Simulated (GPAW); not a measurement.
# Energy-loss spectra of TePb at finite momentum

What would EELS show for TePb at finite q?

Main program and level: GPAW 26.7.0; DFT, LDA, plane-wave PAW (GPAW data sets), scalar-relativistic, RPA, finite momentum transfer.

## Step 1: The structure

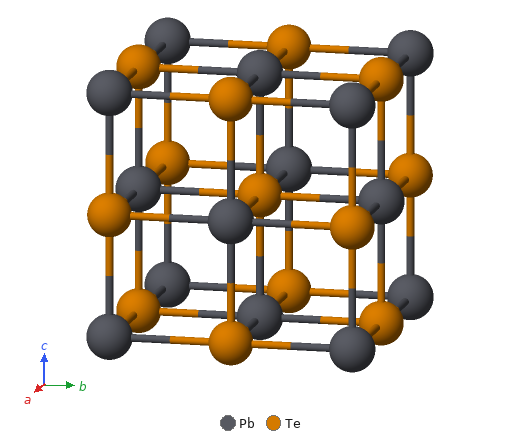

Start, viewed slightly off an axis; lead dark grey, tellurium orange. This picture shows the conventional cell, with its axes. Some periodic images of atoms are drawn too.

Coordinates:

```xyz
2
Lattice="0.0000 3.2310 3.2310 3.2310 0.0000 3.2310 3.2310 3.2310 0.0000" Properties=species:S:1:pos:R:3 pbc="T T T"
Pb    0.0000    0.0000    0.0000
Te    3.2310    3.2310    3.2310
```

## Step 2: Bands for the response

The response needs many more empty bands than the density does.

This step: DFT, LDA, plane-wave PAW (GPAW data sets), scalar-relativistic, bands at fixed density (GPAW 26.7.0).

Contents of nscf.py:

```python
from ase.dft.bandgap import bandgap
from gpaw import GPAW, FermiDirac

calc = GPAW('gs.gpw').fixed_density(kpts={'size': (9, 9, 9), 'gamma': True}, nbands=66, convergence={'bands': 60},
                                    occupations=FermiDirac(0.001), txt='nscf.txt')
print('gap (eV)', bandgap(calc, output=None)[0])
print('direct gap (eV)', bandgap(calc, direct=True, output=None)[0])
print('top band over the Fermi level (eV)', min(calc.get_eigenvalues(kpt=k)[59] for k in range(len(calc.get_ibz_k_points()))) - calc.get_fermi_level())
calc.write('full.gpw', mode='all')
```

On the command line:

```sh
$ OMP_NUM_THREADS=1 python nscf.py
```

Numbers of over 12 decimals in the logs are rounded to 6 here.

The log of the run:

```text
Diagonalizing LCAO Hamiltonian
Converting LCAO to pw mode
convergence criteria:
- Maximum integral of absolute [eigenst]ate change: 4e-08 eV^2 / valence electron
maximum number of iterations: 150

SCF iterations
|iter     |      energy | eigst |  dens |
|iter:   1||             | +3.96 |       |
|iter:   2||             | +2.73 |       |
|iter:   3||             | +1.65 |       |
[...]
|iter:  17||             | -7.05 |       |
|iter:  18||             | -7.32 |       |
|iter:  19||             | -7.57c|       |
SCF steps: 19
  __  _  _
 | _ |_)|_||  |
 |__||  | ||/\| - 26.7.0

Versions:
  Python: 3.12.14
  ASE:    3.29.0
  Numpy:  2.5.5
  Scipy:  1.18.1
  Libxc:  7.0.0

Input parameters:
  mode=PW(ecut=500.0),
  convergence={'bands': 60},
  gpts=array([24, 24, 24]),
  kpts=MonkhorstPack(size=(9, 9, 9), gamma=True),
  maxiter=150,
  nbands=66,
  occupations=Occupations(name='fermi-dirac', width=0.001, fixmagmom=False),
  parallel={},
  xc=XC(name='LDA')

--- standard output ---
gap (eV) 0.811050
direct gap (eV) 0.811050
top band over the Fermi level (eV) 36.867654
```

It took 2.2 min on 1 thread of Arm Neoverse V1, shared host; peak memory 0.22 GiB.

Read-outs, printed or worked out from the files:

```
gap on the k-mesh      : 0.8111 eV
direct gap on the mesh : 0.8111 eV
```

## Step 3: Loss at finite momentum

At finite momentum transfer the loss function −Im 1/ε shows plasmons and single-particle transitions.

This step: DFT, LDA, plane-wave PAW (GPAW data sets), scalar-relativistic, RPA, finite momentum transfer (GPAW 26.7.0).

Contents of eels.py:

```python
import numpy as np
from gpaw.response.df import DielectricFunction

df = DielectricFunction('full.gpw', frequencies={'type': 'nonlinear', 'domega0': 0.03, 'omega2': 8},
                        ecut=50,
                        eta=0.15,
                        nbands=60,
                        txt='df.txt')
for i, q_c in enumerate([[0.1111111111, 0.0000000000, 0.0000000000], [0.2222222222, 0.0000000000, 0.0000000000], [0.3333333333, 0.0000000000, 0.0000000000], [0.4444444444, 0.0000000000, 0.0000000000]]):
    df.get_eels_spectrum(xc='RPA', q_c=np.array(q_c), filename=f'eels_{i}.csv')
```

On the command line:

```sh
$ OMP_NUM_THREADS=1 python eels.py
```

The log of the run:

```text
Using integrator: PointIntegrator
NonLinearFrequencyDescriptor(from 0.000 to 58.991 eV, 486 points)
Nonperiodic BCs:  [False False False]
Using integrator: PointIntegrator
NonLinearFrequencyDescriptor(from 0.000 to 58.991 eV, 486 points)
Nonperiodic BCs:  [False False False]

Calculating chi0 body with:
    Ground state adapter containing:
    Number of spins: 1
    Number of kpoints: 729
    Number of irreducible kpoints: 35
    Number of completely occupied states: 10
    Number of partially occupied states: 10

    Linear response parametrization:
    q_c: [0.1111111111, 0.0, 0.0]
    Number of frequency points: 486
    Planewave cutoff: 50.0
    Number of bands: 60
    Number of planewaves: 59
    Broadening (eta): 0.15

Integrating chi0 body.

Symmetries of q_c:
    Direct symmetries (Uq -> q): 6
    Indirect symmetries (TUq -> q): 0
In total 6 allowed symmetries.

165 groups of equivalent kpoints. 77.366255% reduction.

Integral kind: spectral function
```

Elapsed: 99 s, on 1 thread; peak memory 0.31 GiB.

This step gave:

| Item | Value |
| --- | --- |
| centre of weight of the strongest loss peak in the window | 14.08 eV |

The loss function −Im 1/ε(q,E) has structure finer than the step of the table below, so its rows give means over 2.5 eV, whole bins alone (the curve runs from 0 to 36 eV). Peaks (eV: height): q = 0.19 Å⁻¹ 14.13: 2.51, 18.50: 1.11; q = 0.37 Å⁻¹ 14.77: 2.16, 20.82: 1.19; q = 0.56 Å⁻¹ 8.09: 0.717, 15.25: 1.63, 20.82: 1.31; q = 0.75 Å⁻¹ 8.33: 0.773, 15.44: 1.25, 20.44: 1.53.

The momentum lies along (-0.58, 0.58, 0.58); sum at mesh points, not converged in k. The loss function −Im 1/ε(q,E) by energy loss; means over each step:

| energy loss (eV) | q = 0.19 Å⁻¹ | q = 0.37 Å⁻¹ | q = 0.56 Å⁻¹ | q = 0.75 Å⁻¹ |
| --- | --- | --- | --- | --- |
| 2.5 | 0.0219 | 0.0201 | 0.0191 | 0.0163 |
| 5.0 | 0.177 | 0.0995 | 0.0674 | 0.0819 |
| 7.5 | 0.339 | 0.445 | 0.460 | 0.377 |
| 10.0 | 0.617 | 0.556 | 0.512 | 0.509 |
| 12.5 | 1.43 | 1.19 | 0.938 | 0.680 |
| 15.0 | 1.81 | 1.70 | 1.42 | 1.07 |
| 17.5 | 0.903 | 0.967 | 1.06 | 1.07 |
| 20.0 | 0.906 | 1.03 | 1.22 | 1.41 |
| 22.5 | 0.680 | 0.705 | 0.754 | 0.841 |
| 25.0 | 0.391 | 0.378 | 0.379 | 0.406 |
| 27.5 | 0.320 | 0.310 | 0.305 | 0.317 |
| 30.0 | 0.195 | 0.203 | 0.216 | 0.227 |
| 32.5 | 0.163 | 0.170 | 0.177 | 0.185 |

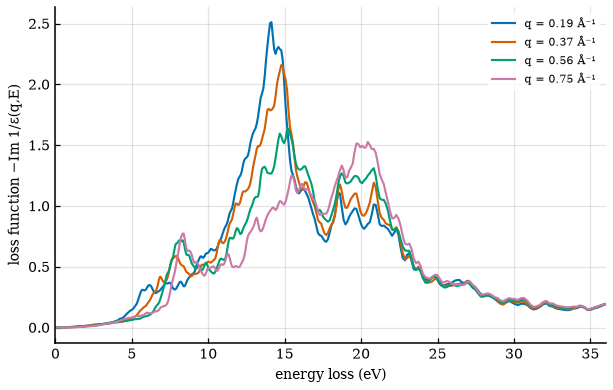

Loss function −Im 1/ε(q,E) against energy loss.

## Step 4: What came out

```json
{"centre of weight of the strongest loss peak in the window (loss at finite momentum, q = 0.19 per Å)": "14.1 eV"}
```

In words: At q = 0.19 Å⁻¹ the loss function has distinct maxima near 14.1 eV, 18.5 eV, 19.6 eV and 20.9 eV. Heights and fine structure depend on the k-mesh and the broadening typed. Spin-orbit coupling is left out although heavy atoms are present. The window ends at 36 eV, and stronger loss can lie above it. Excitons are missing, and the LDA gap sets the onset of loss too low as a rule.

[Machine, clock and banner lines and Python warnings are left out of the logs.]

[Logs are printed without paths, hosts, clocks, repeated set-up lines and the standing remarks that a program may print on its own settings, such as how far it seeks lower states.]

[Hosts, paths, dates, database ids (printed as entryN), source tags and the programs' standing remarks are cut or masked in the printed files.]
